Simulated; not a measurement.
# GeH (quartet): wB97M-V, B2PLYP over vertical spin and charge gaps, def2-QZVPP

How well do these functionals follow the top wave-function level for GeH (quartet) over vertical spin and charge gaps?

Computed with an electronic-structure code, Gaussian basis. Level: def2-QZVPP, all electrons in the functionals, frozen cores in the correlation of double hybrids and RPA.

Plan: wB97M-V, B2PLYP, at charge 0, quartet; charge 0, doublet; charge 0, sextet; charge 1, triplet; charge 1, quintet.

10 further runs of the same task are left out: 10 set aside as unsound or not needed.

### Step 1. The system

The geometry is a PBE0/def2-TZVP stationary point (not a proven minimum). No spin-orbit coupling is included. The filled d shell of Ge may be among the frozen orbitals whatever the setting's name suggests; the logs give the count.

2 atoms, charge 0, spin multiplicity 4.

Atoms are counted from 1 here; the program's logs count them from 0.

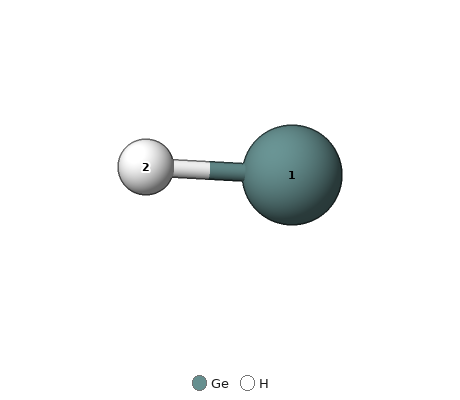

The geometry (germanium teal, hydrogen white); atoms are numbered from 1 in the order of the file.

As a file:

```xyz
2
GeH
Ge    0.0000    0.0000    0.0000
H     0.0000    0.0000    1.5719
```

No dispersion term is added; wB97M-V holds VV10 nonlocal correlation.

The geometry shown and the zero of energy belong to the point charge 0, quartet. The yardstick, RCCSD(T), and other wave-function levels (R restricted, U unrestricted, valence and pair active spaces) come from earlier runs.

### Step 2. wB97M-V, charge 0, quartet

in.yaml reads:

```yaml
crystal:
  periodic: [false, false, false]
  atoms:
    - {symbol: Ge, position_ang: [0.000000, 0.000000, 0.000000]}
    - {symbol: H, position_ang: [0.000000, 0.000000, 1.571873]}
basis:
  gaussian: {orbitals: "def2-QZVPP.json"}
magnetization: {spin_polarized: true, initial_magnetization: 3}
hamiltonian: {xc: {name: wB97M-V}}
output: {orbitals: {seedname: orbitals}}
```

Launch:

```console
$ dft run in.yaml --threads 1 --pin off --events-out ev --progress --plain --max-ram 2393MiB
```

What it wrote:

```text
Functional definition: wB97M-V
  name "wB97M-V"
  cite "Mardirossian & Head-Gordon, J. Chem. Phys. 144, 214110 (2016) doi:10.1063/1.4952647"
  cite "Becke, J. Chem. Phys. 107, 8554 (1997) doi:10.1063/1.475007"
  cite "Vydrov & Van Voorhis, J. Chem. Phys. 133, 244103 (2010) doi:10.1063/1.3521275"
  # Of w^i u^j: cxij and so on, Table III.
  parameter omega = 0.3/bohr
  parameter cx = 0.15
  parameter cx01 = 1.007
  parameter cx10 = 0.259
  parameter css00 = 0.443
  parameter css04 = -1.437
  parameter css10 = -4.535
  parameter css20 = -3.390
  parameter css43 = 4.278
  parameter cos00 = 1.000
  parameter cos10 = 1.358
  parameter cos20 = 2.924
  parameter cos21 = -8.812
  parameter cos60 = -1.390
  parameter cos61 = 9.142
  parameter b = 6.0
  parameter c = 0.01
  gx(w, u) = 1 - cx + cx01*u + cx10*w
  gss(w, u) = css00 + css04*u^4 + css10*w + css20*w^2 + css43*w^4*u^3
  gos(w, u) = cos00 + cos10*w + (cos20 + cos21*u)*w^2 + (cos60 + cos61*u)*w^6
  exchange = spin_sum(e_x_unif_sr(omega)*gx(b97_w, b97_u_x)) + cx*exact_x_sr(omega) + exact_x_lr(omega)
  correlation = spin_sum(e_c_pw_mod_same_spin*gss(b97_w, b97_u_same))
      + integral(e_c_pw_mod_opposite_spin*gos(b97_w_opposite, b97_u_opposite)) + vv10(b, c)
602 factors; their error is unknown
108 factors; integrals over basis functions are off by at most 5.8e-5 eV
mean field evaluation 1: about -56528.0489 eV, gradient 8.3e0 eV
mean field evaluation 2: about -56528.1912 eV, gradient 6.9e0 eV
mean field evaluation 4: about -56528.2551 eV, gradient 4.3e-1 eV
mean field evaluation 8: about -56528.3408 eV, gradient 2.1e-1 eV
mean field evaluation 16: about -56528.3410 eV, gradient 1.9e-5 eV
mean field -56528.34099092 eV, -2077.3782151305 hartree, gradient 1.9e-5 eV, S^2 3.752928; 0 other end points of the search recorded, 0 dependent functions left out
reference -56528.34102233 eV, -2077.3782162849 hartree; 18, 15 occupied and 101, 104 virtual orbitals, 602 factors
Total energy: -56528.34102233 eV, -2077.3782162849 hartree
```

Run time: 9 s. Hardware: 1 thread of Arm Neoverse V1, shared host; peak memory 0.25 GiB.

From the report: ⟨S²⟩ of the determinant 3.753 (pure quartet: 3.75).

### Step 3. wB97M-V, charge 0, doublet

Changes to in.yaml since step 2:

```diff
@@ -7,3 +7,3 @@
   gaussian: {orbitals: "def2-QZVPP.json"}
-magnetization: {spin_polarized: true, initial_magnetization: 3}
+magnetization: {spin_polarized: true, initial_magnetization: 1}
 hamiltonian: {xc: {name: wB97M-V}}
```

The command is unchanged.

What it wrote:

```text
Functional definition: wB97M-V
  name "wB97M-V"
  cite "Mardirossian & Head-Gordon, J. Chem. Phys. 144, 214110 (2016) doi:10.1063/1.4952647"
  cite "Becke, J. Chem. Phys. 107, 8554 (1997) doi:10.1063/1.475007"
  cite "Vydrov & Van Voorhis, J. Chem. Phys. 133, 244103 (2010) doi:10.1063/1.3521275"
  # Of w^i u^j: cxij and so on, Table III.
  parameter omega = 0.3/bohr
  parameter cx = 0.15
  parameter cx01 = 1.007
  parameter cx10 = 0.259
  parameter css00 = 0.443
  parameter css04 = -1.437
  parameter css10 = -4.535
  parameter css20 = -3.390
  parameter css43 = 4.278
  parameter cos00 = 1.000
  parameter cos10 = 1.358
  parameter cos20 = 2.924
  parameter cos21 = -8.812
  parameter cos60 = -1.390
  parameter cos61 = 9.142
  parameter b = 6.0
  parameter c = 0.01
  gx(w, u) = 1 - cx + cx01*u + cx10*w
  gss(w, u) = css00 + css04*u^4 + css10*w + css20*w^2 + css43*w^4*u^3
  gos(w, u) = cos00 + cos10*w + (cos20 + cos21*u)*w^2 + (cos60 + cos61*u)*w^6
  exchange = spin_sum(e_x_unif_sr(omega)*gx(b97_w, b97_u_x)) + cx*exact_x_sr(omega) + exact_x_lr(omega)
  correlation = spin_sum(e_c_pw_mod_same_spin*gss(b97_w, b97_u_same))
      + integral(e_c_pw_mod_opposite_spin*gos(b97_w_opposite, b97_u_opposite)) + vv10(b, c)
602 factors; their error is unknown
108 factors; integrals over basis functions are off by at most 5.8e-5 eV
mean field evaluation 1: about -56530.0438 eV, gradient 8.5e0 eV
mean field evaluation 2: about -56530.2487 eV, gradient 7.0e0 eV
mean field evaluation 4: about -56530.3125 eV, gradient 2.7e-1 eV
mean field evaluation 8: about -56530.3959 eV, gradient 6.3e-3 eV
mean field evaluation 16: about -56530.3959 eV, gradient 7.7e-6 eV
mean field -56530.39588088 eV, -2077.4537309437 hartree, gradient 7.7e-6 eV, S^2 0.752726; 0 other end points of the search recorded, 0 dependent functions left out
reference -56530.39591412 eV, -2077.4537321653 hartree; 17, 16 occupied and 102, 103 virtual orbitals, 602 factors
Total energy: -56530.39591412 eV, -2077.4537321653 hartree
```

Wall time 9 s (1 thread of Arm Neoverse V1, shared host); peak memory 0.25 GiB.

From the report: ⟨S²⟩ of the determinant 0.753 (pure doublet: 0.75).

From charge 0, quartet: -2.055 eV.

### Step 4. wB97M-V, charge 0, sextet

Changes to in.yaml since step 3:

```diff
@@ -7,3 +7,3 @@
   gaussian: {orbitals: "def2-QZVPP.json"}
-magnetization: {spin_polarized: true, initial_magnetization: 1}
+magnetization: {spin_polarized: true, initial_magnetization: 5}
 hamiltonian: {xc: {name: wB97M-V}}
```

Same command.

What it wrote:

```text
Functional definition: wB97M-V
  name "wB97M-V"
  cite "Mardirossian & Head-Gordon, J. Chem. Phys. 144, 214110 (2016) doi:10.1063/1.4952647"
  cite "Becke, J. Chem. Phys. 107, 8554 (1997) doi:10.1063/1.475007"
  cite "Vydrov & Van Voorhis, J. Chem. Phys. 133, 244103 (2010) doi:10.1063/1.3521275"
  # Of w^i u^j: cxij and so on, Table III.
  parameter omega = 0.3/bohr
  parameter cx = 0.15
  parameter cx01 = 1.007
  parameter cx10 = 0.259
  parameter css00 = 0.443
  parameter css04 = -1.437
  parameter css10 = -4.535
  parameter css20 = -3.390
  parameter css43 = 4.278
  parameter cos00 = 1.000
  parameter cos10 = 1.358
  parameter cos20 = 2.924
  parameter cos21 = -8.812
  parameter cos60 = -1.390
  parameter cos61 = 9.142
  parameter b = 6.0
  parameter c = 0.01
  gx(w, u) = 1 - cx + cx01*u + cx10*w
  gss(w, u) = css00 + css04*u^4 + css10*w + css20*w^2 + css43*w^4*u^3
  gos(w, u) = cos00 + cos10*w + (cos20 + cos21*u)*w^2 + (cos60 + cos61*u)*w^6
  exchange = spin_sum(e_x_unif_sr(omega)*gx(b97_w, b97_u_x)) + cx*exact_x_sr(omega) + exact_x_lr(omega)
  correlation = spin_sum(e_c_pw_mod_same_spin*gss(b97_w, b97_u_same))
      + integral(e_c_pw_mod_opposite_spin*gos(b97_w_opposite, b97_u_opposite)) + vv10(b, c)
602 factors; their error is unknown
108 factors; integrals over basis functions are off by at most 5.8e-5 eV
mean field evaluation 1: about -56517.3097 eV, gradient 1.0e1 eV
mean field evaluation 2: about -56517.6072 eV, gradient 1.1e1 eV
mean field evaluation 4: about -56517.7399 eV, gradient 3.2e-1 eV
mean field evaluation 8: about -56517.8238 eV, gradient 1.5e-2 eV
mean field evaluation 16: about -56517.8238 eV, gradient 2.5e-5 eV
mean field -56517.82381620 eV, -2076.9917160883 hartree, gradient 2.4e-5 eV, S^2 8.751271; 0 other end points of the search recorded, 0 dependent functions left out
reference -56517.82384661 eV, -2076.9917172060 hartree; 19, 14 occupied and 100, 105 virtual orbitals, 602 factors
Total energy: -56517.82384661 eV, -2076.9917172060 hartree
```

Run time: 9 s. Hardware: 1 thread of Arm Neoverse V1, shared host; peak memory 0.26 GiB.

From the report: ⟨S²⟩ of the determinant 8.751 (pure sextet: 8.75).

From charge 0, quartet: +10.517 eV.

### Step 5. wB97M-V, charge 1, triplet

Changes to in.yaml since step 4:

```diff
@@ -7,3 +7,4 @@
   gaussian: {orbitals: "def2-QZVPP.json"}
-magnetization: {spin_polarized: true, initial_magnetization: 5}
+total_charge: 1
+magnetization: {spin_polarized: true, initial_magnetization: 2}
 hamiltonian: {xc: {name: wB97M-V}}
```

The command is unchanged.

What it wrote:

```text
Functional definition: wB97M-V
  name "wB97M-V"
  cite "Mardirossian & Head-Gordon, J. Chem. Phys. 144, 214110 (2016) doi:10.1063/1.4952647"
  cite "Becke, J. Chem. Phys. 107, 8554 (1997) doi:10.1063/1.475007"
  cite "Vydrov & Van Voorhis, J. Chem. Phys. 133, 244103 (2010) doi:10.1063/1.3521275"
  # Of w^i u^j: cxij and so on, Table III.
  parameter omega = 0.3/bohr
  parameter cx = 0.15
  parameter cx01 = 1.007
  parameter cx10 = 0.259
  parameter css00 = 0.443
  parameter css04 = -1.437
  parameter css10 = -4.535
  parameter css20 = -3.390
  parameter css43 = 4.278
  parameter cos00 = 1.000
  parameter cos10 = 1.358
  parameter cos20 = 2.924
  parameter cos21 = -8.812
  parameter cos60 = -1.390
  parameter cos61 = 9.142
  parameter b = 6.0
  parameter c = 0.01
  gx(w, u) = 1 - cx + cx01*u + cx10*w
  gss(w, u) = css00 + css04*u^4 + css10*w + css20*w^2 + css43*w^4*u^3
  gos(w, u) = cos00 + cos10*w + (cos20 + cos21*u)*w^2 + (cos60 + cos61*u)*w^6
  exchange = spin_sum(e_x_unif_sr(omega)*gx(b97_w, b97_u_x)) + cx*exact_x_sr(omega) + exact_x_lr(omega)
  correlation = spin_sum(e_c_pw_mod_same_spin*gss(b97_w, b97_u_same))
      + integral(e_c_pw_mod_opposite_spin*gos(b97_w_opposite, b97_u_opposite)) + vv10(b, c)
602 factors; their error is unknown
108 factors; integrals over basis functions are off by at most 5.8e-5 eV
mean field evaluation 1: about -56519.9308 eV, gradient 8.2e0 eV
mean field evaluation 2: about -56520.1845 eV, gradient 4.6e0 eV
mean field evaluation 4: about -56520.2286 eV, gradient 3.1e-1 eV
mean field evaluation 8: about -56520.3119 eV, gradient 1.6e-2 eV
mean field evaluation 16: about -56520.3119 eV, gradient 6.6e-5 eV
mean field -56520.31190630 eV, -2077.0831517132 hartree, gradient 6.6e-5 eV, S^2 2.005977; 0 other end points of the search recorded, 0 dependent functions left out
reference -56520.31194317 eV, -2077.0831530682 hartree; 17, 15 occupied and 102, 104 virtual orbitals, 602 factors
Total energy: -56520.31194317 eV, -2077.0831530682 hartree
```

Wall time 8.5 s (1 thread of Arm Neoverse V1, shared host); peak memory 0.25 GiB.

From the report: ⟨S²⟩ of the determinant 2.006 (pure triplet: 2.00).

From charge 0, quartet: +8.029 eV.

### Step 6. wB97M-V, charge 1, quintet

Changes to in.yaml since step 5:

```diff
@@ -8,3 +8,3 @@
 total_charge: 1
-magnetization: {spin_polarized: true, initial_magnetization: 2}
+magnetization: {spin_polarized: true, initial_magnetization: 4}
 hamiltonian: {xc: {name: wB97M-V}}
```

Launched as before.

What it wrote:

```text
Functional definition: wB97M-V
  name "wB97M-V"
  cite "Mardirossian & Head-Gordon, J. Chem. Phys. 144, 214110 (2016) doi:10.1063/1.4952647"
  cite "Becke, J. Chem. Phys. 107, 8554 (1997) doi:10.1063/1.475007"
  cite "Vydrov & Van Voorhis, J. Chem. Phys. 133, 244103 (2010) doi:10.1063/1.3521275"
  # Of w^i u^j: cxij and so on, Table III.
  parameter omega = 0.3/bohr
  parameter cx = 0.15
  parameter cx01 = 1.007
  parameter cx10 = 0.259
  parameter css00 = 0.443
  parameter css04 = -1.437
  parameter css10 = -4.535
  parameter css20 = -3.390
  parameter css43 = 4.278
  parameter cos00 = 1.000
  parameter cos10 = 1.358
  parameter cos20 = 2.924
  parameter cos21 = -8.812
  parameter cos60 = -1.390
  parameter cos61 = 9.142
  parameter b = 6.0
  parameter c = 0.01
  gx(w, u) = 1 - cx + cx01*u + cx10*w
  gss(w, u) = css00 + css04*u^4 + css10*w + css20*w^2 + css43*w^4*u^3
  gos(w, u) = cos00 + cos10*w + (cos20 + cos21*u)*w^2 + (cos60 + cos61*u)*w^6
  exchange = spin_sum(e_x_unif_sr(omega)*gx(b97_w, b97_u_x)) + cx*exact_x_sr(omega) + exact_x_lr(omega)
  correlation = spin_sum(e_c_pw_mod_same_spin*gss(b97_w, b97_u_same))
      + integral(e_c_pw_mod_opposite_spin*gos(b97_w_opposite, b97_u_opposite)) + vv10(b, c)
602 factors; their error is unknown
108 factors; integrals over basis functions are off by at most 5.8e-5 eV
mean field evaluation 1: about -56512.7121 eV, gradient 4.4e0 eV
mean field evaluation 2: about -56512.8847 eV, gradient 1.2e0 eV
mean field evaluation 4: about -56512.8933 eV, gradient 1.4e-1 eV
mean field evaluation 8: about -56512.9764 eV, gradient 2.5e-2 eV
mean field evaluation 16: about -56512.9764 eV, gradient 2.0e-5 eV
mean field -56512.97642153 eV, -2076.8135776200 hartree, gradient 2.0e-5 eV, S^2 6.001198; 0 other end points of the search recorded, 0 dependent functions left out
reference -56512.97645719 eV, -2076.8135789306 hartree; 18, 14 occupied and 101, 105 virtual orbitals, 602 factors
Total energy: -56512.97645719 eV, -2076.8135789306 hartree
```

It took 8.5 s on 1 thread of Arm Neoverse V1, shared host; peak memory 0.25 GiB.

From the report: ⟨S²⟩ of the determinant 6.001 (pure quintet: 6.00).

From charge 0, quartet: +15.365 eV.

(Continued in part 2 of 2.)
